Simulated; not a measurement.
ZnO: Wannier-function calculation

ZnO (P6₃mc, 4 atoms in the cell), computed with DFT, PBE, plane waves, PAW, no spin polarisation.

The structure derives from an entry of the Crystallography Open Database. The geometry comes from this level: r2SCAN.

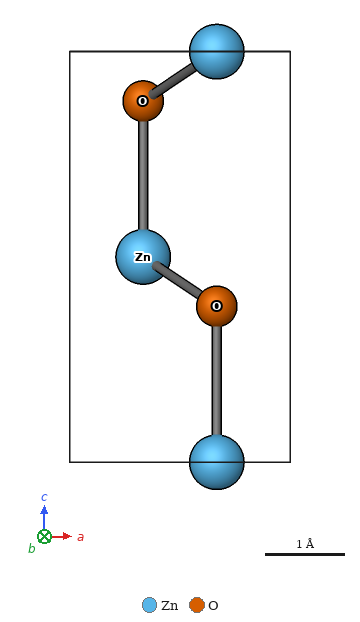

The structure as given in the input (ball-and-stick view of the cell of the calculation, along the b axis).

Input
```yaml
crystal:
  lattice:
    - [3.2353522072, 0.0, 0.0]
    - [-1.6176761036, 2.8018972017, 0.0]
    - [0.0, 0.0, 5.2109131099]
  atoms:
    - { symbol: Zn, position: [0.3333333333, 0.6666666667, 0.4996551081] }
    - { symbol: Zn, position: [0.6666666667, 0.3333333333, -0.0003448919] }
    - { symbol: O, position: [0.6666666667, 0.3333333333, 0.3793548919] }
    - { symbol: O, position: [0.3333333333, 0.6666666667, 0.8793548919] }
kpoints:
  mp_grid: { grid: [9, 9, 4] }
  band_path:
    path:
      - [[0.0, 0.0, 0.0], [0.5, 1.449157485921e-16, -8.7723852964e-19], [0.3333333333333, 0.3333333333333, -5.848256864326e-19], [0.0, 0.0, 0.0], [2.007019533902e-35, 7.214743820495e-37, 0.5], [0.5, 1.450002019503e-16, 0.5], [0.3333333333333, 0.3333333333333, 0.5], [2.007019533902e-35, 7.214743820495e-37, 0.5]]
      - [[0.5, 1.450002019503e-16, 0.5], [0.5, 1.449157485921e-16, -8.7723852964e-19]]
      - [[0.3333333333333, 0.3333333333333, 0.5], [0.3333333333333, 0.3333333333333, -5.848256864326e-19]]
    npoints: 10
hamiltonian:
  xc: pbe
scf:
  occupations: { method: fixed }
  n_extra_bands: 6
output:
  forces: false
  stress: false
  eigenvalues: true
  wannier:
    kmesh: [2, 2, 2]
    projections: [{ species: O, l: p, shell: 2 }]
    minimise: true
    write_hr: true
    conv_tol: 1.0e-08
    max_iter: 1000
  write_density: true
  write_potential: true
  elf: true
  volumetric_format: npy
```

File wannier.win
```
! dft wannier90 interface
! projections by site (counted from 0) and shell: 2 2P, 3 2P
! states of the run's bands (counted from 1): combinations of 3-18
! their least projectability: 0.8052
num_bands = 6
num_wann  = 6
num_iter  = 2000
conv_tol = 1e-8
conv_window = 5
guiding_centres = true
write_hr = true

begin unit_cell_cart
Ang
       3.2353522072431544                      0.0                      0.0
      -1.6176761036215772       2.8018972016626273                      0.0
                      0.0                      0.0             5.2109131099
end unit_cell_cart

begin atoms_frac
Zn        0.3333333333333333       0.6666666666666666             0.4996551081
Zn        0.6666666666666666       0.3333333333333333            -0.0003448919
O         0.6666666666666666       0.3333333333333333             0.3793548919
O         0.3333333333333333       0.6666666666666666             0.8793548919
end atoms_frac

mp_grid = 2 2 2
```

Launch command:
```bash
dft run input.yaml --threads 4 --pin off --max-ram 3686MiB --backend cpu --events-out ev --progress --plain --runs-dir out
```

What the program printed
```
scf.n_extra_bands = 6 over 18 filled bands (N_el = 36.0): the run solves 24 bands
Engine: dft, aarch64-unknown-linux-gnu
Pseudopotentials: kind: paw
Pseudopotential: Zn, paw, valence charge 12, recommended cutoff 420 eV (normal), Zn.paw
Pseudopotential: O, paw, valence charge 6, recommended cutoff 420 eV (normal), O.paw
Functional definition: PBE
  parameter kappa = 0.804
  parameter beta = 0.06672455060314922
  exchange = pbe_x(kappa = kappa, mu = beta*pi^2/3)
  correlation = pbe_c(beta = beta)
Crystal: 4 atoms, lattice volume = 47.238 Å³
Basis set: ecut = 420 eV, 941 PW (Γ)
Bands: 24, of which v1, the nominal top of the filled ones, is band 18 counted from 1 (17 counted from 0)
Symmetry: 12 space group operations
Space group: P63mc (ITA 186), of the structure as read, at distance tolerance 3.6e-5 Å
k-points: 36 of 324 (time reversal used)
Non-local potential: Zn, projectors of the file, l = 0: 2, l = 1: 2, l = 2: 3, l = 3: 1
Non-local potential: O, projectors of the file, l = 0: 2, l = 1: 2, l = 2: 1
PAW form: soft (Blöchl's): semilocal exchange-correlation on the pseudo side does not see the compensation charge
PAW one-centre angular grid: Zn, 590 points (default); XC on 64 Gauss nodes
PAW one-centre angular grid: O, 110 points (default); XC on 64 Gauss nodes
Initial density: superposition of atomic densities (neutral atoms: chi_scale 0, normalization atom), corrected by the library's trained network
Initial wavefunctions: pseudopotential atomic-orbital guess
Functional: x = pbe(κ = 0.804, μ = 0.2195149727645171), c = pbe(β = 0.06672455060314922)
SCF iter   1: F=—  HF=-7773.654025 eV  |F-HF|=—  |Δ(HF+E_count)|=         —  Δρ=6.82e-4  dr2=6.84e-5  ethr=1.77e-3  ⟨swp⟩=5.4  Hψ=3405  notcnv=0  defer=138
preconditioner: auto → Resta (q_TF=auto, 2.608 Å⁻¹)  ε∞=6.3  [insulator: Δε(μ)=0.810 eV  Ē_g=14.121 eV  n_scr=22 (ndim 8)  ℏωp=32.4 eV  f_vac=0.034  ε∞_Penn≈6.3]
SCF iter   2: F=—  HF=-7773.654955 eV  |F-HF|=—  |Δ(HF+E_count)|=   9.30e-4  Δρ=4.03e-4  dr2=2.47e-5  ethr=1.90e-7  ⟨swp⟩=3.0  Hψ=2158  notcnv=0  defer=142
SCF iter   3: F=—  HF=-7773.655038 eV  |F-HF|=—  |Δ(HF+E_count)|=   8.23e-5  Δρ=2.29e-4  dr2=1.09e-5  ethr=6.86e-8  ⟨swp⟩=2.0  Hψ=1379  notcnv=0  defer=142
SCF iter   4: F=—  HF=-7773.655080 eV  |F-HF|=—  |Δ(HF+E_count)|=   4.25e-5  Δρ=7.62e-5  dr2=1.99e-6  ethr=3.02e-8  ⟨swp⟩=2.0  Hψ=1449  notcnv=0  defer=142
SCF iter   5: F=—  HF=-7773.655081 eV  |F-HF|=—  |Δ(HF+E_count)|=   6.82e-7  Δρ=1.97e-5  dr2=1.54e-7  ethr=5.52e-9  ⟨swp⟩=2.1  Hψ=1367  notcnv=0  defer=142
SCF iter   6: F=-7773.655081 eV  HF=-7773.655081 eV  |F-HF|=7.60e-8  |Δ(HF+E_count)|=   1.76e-7  Δρ=9.94e-6  dr2=2.95e-8  ethr=2.78e-10  ⟨swp⟩=7.9  Hψ=3798  notcnv=0
SCF 1 converged in 6 iterations: F = -7773.655081 eV  dr2 = 2.95e-8
  greatest PAW one-centre occupation: 0.987 electrons in one spin orbital (limit 2), on the Zn atom at site 0 (counted from 0), in its partial waves of l = 2
NSCF: frozen V_eff on 93 k-points
NSCF: frozen V_eff on 6 k-points
the Wannier pass solved 6 of the 8 points of its mesh, and has the states at the others by symmetry: states obtained by the crystal's operations at points that were solved too leave a residual of 1.72e-13 eV (read by the count's bands and the next), within 3.33e-5 eV
SCF converged after 6 iterations
Free energy (F): -7773.655081 eV
Harris-Foulkes:  -7773.655081 eV  (|F-HF|=7.60e-8)
Internal energy: -7773.655081 eV  (E = F + TS)
E sigma→0 (E₀):  -7773.655081 eV
Fermi energy:    7.343533 eV
--- Per-component energies (eV) ---
  E_band       = 68.842406
  E_kinetic    = 612.400289
  E_local      = -3991.614280  (includes V_loc(G=0)·N_el)
  E_nonlocal   = 1335.455675
  E_hartree    = 1641.063449
  E_xc         = -420.214415
  E_vxc        = -290.213221  (∫ρ·V_xc dr)
  E_paw        = -3980.485561  (= ΣΔE_a)
  E_vpaw       = -879.318557  (= ΣTr[D̂ρ^β])
  E_aug_tail   = 0.004192  (compensation charges beyond the density's cutoff)
  E_ewald      = -2970.264429
  E_smearing   = -0.000000  (= −TS)
  E_closure    = -0.000000  (closes the sum)
  Σ components = -7773.655081   (vs F -7773.655081, Δ=0.00e0)
--- Band table (eV; the first three rows and the last of 36) ---
  k-point 0: bands = ["-10.7978", "-10.0615", "1.5980", "1.5980", "1.6515", "1.6608", "1.7919", "1.7919", "2.7999", "2.7999", "3.0130", "3.0130", "3.2924", "6.5435", "6.5435", "7.2510", "7.3435", "7.3435", "8.1515", "12.6093", "15.5777", "20.3007", "20.3007", "21.4065"]
  k-point 1: bands = ["-10.6952", "-10.1747", "1.4664", "1.5439", "1.6141", "1.6141", "1.7500", "1.7500", "2.8417", "2.8417", "2.9937", "2.9937", "3.9177", "6.3045", "6.6628", "6.6628", "7.2288", "7.2288", "9.2850", "12.0872", "16.0562", "19.6789", "20.3226", "20.3226"]
  k-point 2: bands = ["-10.4403", "-10.4403", "1.3893", "1.3893", "1.6694", "1.6694", "1.6694", "1.6694", "2.9286", "2.9286", "2.9286", "2.9286", "5.0919", "5.0919", "6.9477", "6.9477", "6.9477", "6.9477", "10.8211", "10.8211", "17.4544", "17.4544", "20.5819", "20.5819"]
  k-point 35: bands = ["-9.9206", "-9.9206", "1.5767", "1.5767", "1.8093", "1.8093", "2.3706", "2.3706", "2.8059", "2.8059", "3.3360", "3.3360", "3.6163", "3.6163", "4.6307", "4.6307", "6.0845", "6.0845", "15.3760", "15.3760", "15.3847", "15.3847", "16.2325", "16.2325"]
Wannier search: line search 1 of at most 1000: gauge-dependent spread (as the search counts it) 0.1886699 Å², largest recent change 1.2e-2 Å² and fall left 3.0e-5 Å² against conv_tol 1.0e-8 Å², 0 stops escaped
```

File rho_z.tsv
```
# z_ang	rho[e/angstrom^3]
# format = dft-planar-average/11
# lattice	3.235352207	0.000000000	0.000000000
# lattice	-1.617676104	2.801897202	0.000000000
# lattice	0.000000000	0.000000000	5.210913110
# sites	4
# site	30	0.000000000	1.867931468	2.603659353
# site	30	1.617676104	0.933965734	-0.001797202
# site	8	1.617676104	0.933965734	1.976785380
# site	8	0.000000000	1.867931468	4.582241934
0.000000	1.947980e0
0.144748	1.561239e0
0.289495	9.323456e-1
0.434243	4.835193e-1
0.578990	2.667157e-1
0.723738	1.726342e-1
0.868486	1.342294e-1
1.013233	1.314974e-1
1.157981	1.595866e-1
1.302728	2.231352e-1
1.447476	3.368383e-1
1.592223	5.092874e-1
1.736971	7.081173e-1
1.881719	8.786050e-1
2.026466	9.956086e-1
2.171214	1.115577e0
2.315961	1.377525e0
2.460709	1.783452e0
2.605457	1.947980e0
2.750204	1.561239e0
2.894952	9.323456e-1
3.039699	4.835193e-1
3.184447	2.667157e-1
3.329194	1.726342e-1
3.473942	1.342294e-1
3.618690	1.314974e-1
3.763437	1.595866e-1
3.908185	2.231352e-1
4.052932	3.368383e-1
4.197680	5.092874e-1
4.342428	7.081173e-1
4.487175	8.786050e-1
4.631923	9.956086e-1
4.776670	1.115577e0
4.921418	1.377525e0
5.066166	1.783452e0
```

File v_z.tsv
```
# z_ang	v_es[eV]	v_tot[eV]
# format = dft-planar-average/11
# xc	pbe
# density_cutoff_ev	1680
# datasets	Zn=:simpson_from_first_knot:soft	O=:simpson_from_first_knot:soft
# lattice	3.235352207	0.000000000	0.000000000
# lattice	-1.617676104	2.801897202	0.000000000
# lattice	0.000000000	0.000000000	5.210913110
# sites	4
# site	30	0.000000000	1.867931468	2.603659353
# site	30	1.617676104	0.933965734	-0.001797202
# site	8	1.617676104	0.933965734	1.976785380
# site	8	0.000000000	1.867931468	4.582241934
0.000000	-7.575923e-1	-1.412464e1
0.144748	4.252322e-1	-1.209439e1
0.289495	1.597258e0	-9.872334e0
0.434243	3.243454e0	-6.925549e0
0.578990	5.177021e0	-3.667691e0
0.723738	7.262937e0	-3.843597e-1
0.868486	9.127625e0	1.799824e0
1.013233	1.022753e1	2.813851e0
1.157981	1.061399e1	3.067727e0
1.302728	1.025339e1	1.940461e0
1.447476	8.571158e0	-7.216761e-1
1.592223	6.355142e0	-4.010353e0
1.736971	3.747724e0	-7.577506e0
1.881719	9.505768e-1	-1.123804e1
2.026466	-1.240247e0	-1.424610e1
2.171214	-2.453114e0	-1.613300e1
2.315961	-2.693349e0	-1.669782e1
2.460709	-2.083860e0	-1.597113e1
2.605457	-7.575923e-1	-1.412464e1
2.750204	4.252322e-1	-1.209439e1
2.894952	1.597258e0	-9.872334e0
3.039699	3.243454e0	-6.925549e0
3.184447	5.177021e0	-3.667691e0
3.329194	7.262937e0	-3.843597e-1
3.473942	9.127625e0	1.799824e0
3.618690	1.022753e1	2.813851e0
3.763437	1.061399e1	3.067727e0
3.908185	1.025339e1	1.940461e0
4.052932	8.571158e0	-7.216761e-1
4.197680	6.355142e0	-4.010353e0
4.342428	3.747724e0	-7.577506e0
4.487175	9.505768e-1	-1.123804e1
4.631923	-1.240247e0	-1.424610e1
4.776670	-2.453114e0	-1.613300e1
4.921418	-2.693349e0	-1.669782e1
5.066166	-2.083860e0	-1.597113e1
```

File wannier.spreads.toml
```
omega_i_ang2 = 7.136825684016168
omega_d_ang2 = 0.02908997855684361
omega_od_ang2 = 0.15950410654874816
omega_total_ang2 = 7.32541976912176
least_projectability = 0.8052416552444775
b_vectors_match_mmn = true
n_iter = 62
converged = true
rejected_fitted_steps = 2

[[wannier]]
r = [0.0042827754838599685, 1.8659101400277076, 4.4443067410628565]
spread = 1.2194701504374486

[[wannier]]
r = [1.6138326182816753, 0.9367281290516809, 1.8388502900312902]
spread = 1.219470681746353

[[wannier]]
r = [1.5843599266532287, 0.844054309460782, 2.087151581547587]
spread = 1.2214695887136022

[[wannier]]
r = [-0.060357789898257255, 1.793811800355836, 4.6926135504798205]
spread = 1.221495880422733

[[wannier]]
r = [0.04083022762117851, 1.951005883847448, 4.692667249836077]
spread = 1.2217432918517588

[[wannier]]
r = [1.6682695044713503, 1.0111124667968732, 2.0872159213855968]
spread = 1.2217701759498727

[[curvature_check]]
after_line_search = 8
omega_tilde_before_ang2 = 0.1885991499966889
krylov_steps = 20
lowest_ritz_value_ang2 = -9.215408787429154e-5
residual_ang2 = 3.538531766088816e-13
settled = true
first_negative_step = 5
curvature_along_ang2 = -3.923118544296737e-5
angle_rad = 0.027639344018123693
omega_tilde_after_ang2 = 0.18859912091645187
outcome = "escaped"

[[curvature_check]]
after_line_search = 24
omega_tilde_before_ang2 = 0.18859833438972365
krylov_steps = 19
lowest_ritz_value_ang2 = -6.714493759345155e-5
residual_ang2 = 8.932201824368705e-13
settled = true
first_negative_step = 9
curvature_along_ang2 = -6.714493759345157e-5
angle_rad = 0.048415103632221936
omega_tilde_after_ang2 = 0.18859810196552715
outcome = "escaped"

[[curvature_check]]
after_line_search = 62
omega_tilde_before_ang2 = 0.18859408510559178
krylov_steps = 20
lowest_ritz_value_ang2 = 8.990839277952063e-5
residual_ang2 = 4.083721398064613e-13
settled = true
outcome = "no-negative-curvature"
```

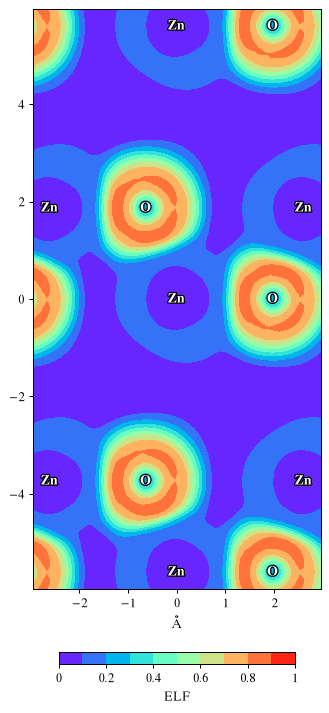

Electron localisation function on the (110) plane of the conventional cell. The section cuts through Zn and O sites. Zn–O (1.97 Å): the ELF is about 0.25 at the midpoint. The fields are those of the smooth PAW valence density.

Results in brief

| quantity | value |
| --- | --- |
| outcome | converged |
| space group (tolerance 0.01 Å) | P6₃mc (186) |
| electrons treated | 36 |
| free energy | −7773.6551 eV |
| total spread of the Wannier functions | 7.325 Å² |
| Fermi energy | 7.344 eV |
| gap on the k-point mesh | 0.81 eV |
| hardware | 4 threads of Arm Neoverse V1, 24 GiB of memory available, shared host |
| wall time | 2.6 s (CPU time 9.7 s) |
| peak memory | 0.36 GiB |

Remarks

Settings chosen away from the usual ones: mesh.
